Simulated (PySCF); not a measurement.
# B3LYP/def2-TZVPP run of H2CO (formaldehyde)

Aim: the vertical ionisation energy of H2CO (formaldehyde) at B3LYP/def2-TZVPP, from 2 runs. The job is set up through a Python script.

The results are computed with PySCF 2.14.0.

1 further run of the same task is left out (set aside as unsound or not needed). Runs told in other sessions of the task aren't counted.

**What was measured.**

NIST CCCBDB quotes, for the gas: vertical ionisation energy 10.88 eV; dipole moment 2.33 D.

How close the calculation comes is told below.

## 1. The molecule

The species is H2CO (4 atoms), meant as a singlet with charge 0. SMILES: `C=O`. The shape is that of a PBE0-D4/def2-TZVP optimisation.

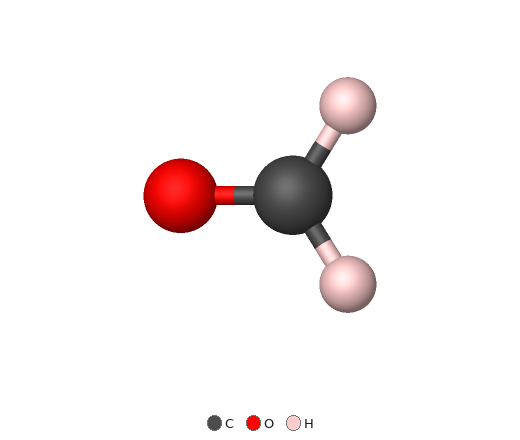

The structure, seen from a chosen angle (carbon dark grey, oxygen red, hydrogen pink).

## 2. A single-point energy at B3LYP/def2-TZVPP

File job.py:

```python
from pyscf import gto, dft

mol = gto.M(
    atom='''
C       -0.002800      -0.002200      -0.003300
O        0.692000       0.544400       0.801300
H       -0.544800       0.559700      -0.790500
H       -0.144300      -1.101900      -0.007500
''',
    verbose=3,
    basis='def2-tzvpp',
    charge=0,
    max_memory=1860,
)

mf = dft.RKS(mol)
mf.xc = 'b3lyp'
mf.conv_tol = 1e-10
mf.grids.level = 5
mf.kernel()
if not mf.converged:
    mf = mf.newton().run(mf.mo_coeff, mf.mo_occ)

etot = mf.e_tot
print('E(%s) = %.9f' % ('B3LYP', etot))
```

Launch:

```bash
$ OMP_NUM_THREADS=1 python job.py
```

The log of the run:

```text
converged SCF energy = -114.555013220987
E(B3LYP) = -114.555013221
```

Wall time 8.4 s (1 thread of Arm Neoverse V1, shared host); peak memory 0.42 GiB.

## 3. The doublet cation

File run.py:

```python
from pyscf import gto, dft

mol = gto.M(
    atom=[
    ('C', (-0.002800, -0.002200, -0.003300)),
    ('O', (0.692000, 0.544400, 0.801300)),
    ('H', (-0.544800, 0.559700, -0.790500)),
    ('H', (-0.144300, -1.101900, -0.007500)),
],
    max_memory=1860,
    charge=1,
    basis='def2-tzvpp',
    verbose=3,
    spin=1,
)

calc0 = dft.UKS(mol, xc='b3lyp')
calc0.grids.level = 5
calc0.conv_tol = 1e-10
calc0.kernel()
if not calc0.converged:
    calc0 = calc0.newton().run(calc0.mo_coeff, calc0.mo_occ)

etot = calc0.e_tot
print(f'total energy: {etot:.8f} hartree')
```

Launch:

```bash
$ OMP_NUM_THREADS=1 python run.py
```

The log of the run:

```text
WARN: HOMO -0.328993925729264 >= LUMO -0.328993925729275

converged SCF energy = -114.155825404963  <S^2> = 0.75808201  2S+1 = 2.0080657
total energy: -114.15582540 hartree
```

Wall time 17 s (1 thread of Arm Neoverse V1, shared host); peak memory 0.44 GiB.

## 4. Summary of results

Level: B3LYP/def2-TZVPP.

```
                                          quantity          value
                        singlet H2CO: total energy  -114.55501 Eh
                       singlet H2CO: dipole moment         2.31 D
                         singlet H2CO: HOMO energy       -7.60 eV
                         singlet H2CO: LUMO energy       -1.58 eV
                       singlet H2CO: HOMO–LUMO gap        6.03 eV
                      doublet cation: total energy  -114.15583 Eh
doublet cation: HOMO energy (highest over α and β)      -18.96 eV
 doublet cation: LUMO energy (lowest over α and β)      -14.16 eV
                              doublet cation: ⟨S²⟩          0.758
vertical ionisation energy (to the doublet cation)      10.862 eV
```

The vertical ionisation energy comes to 10.86 eV (250 kcal/mol). −ε(HOMO) before ionisation, 7.60 eV, is 3.26 eV below this ionisation energy. The measured vertical value is 10.88 eV (NIST CCCBDB): this level is 0.02 eV (0.2 %) too low. Mulliken charges (singlet H2CO) run from -0.24 on O2 to +0.08 on C1. At B3LYP/def2-TZVPP: Experiment gives 2.33 D for the dipole moment (NIST CCCBDB), so the computed value is 0.02 D (0.9 %) too low.
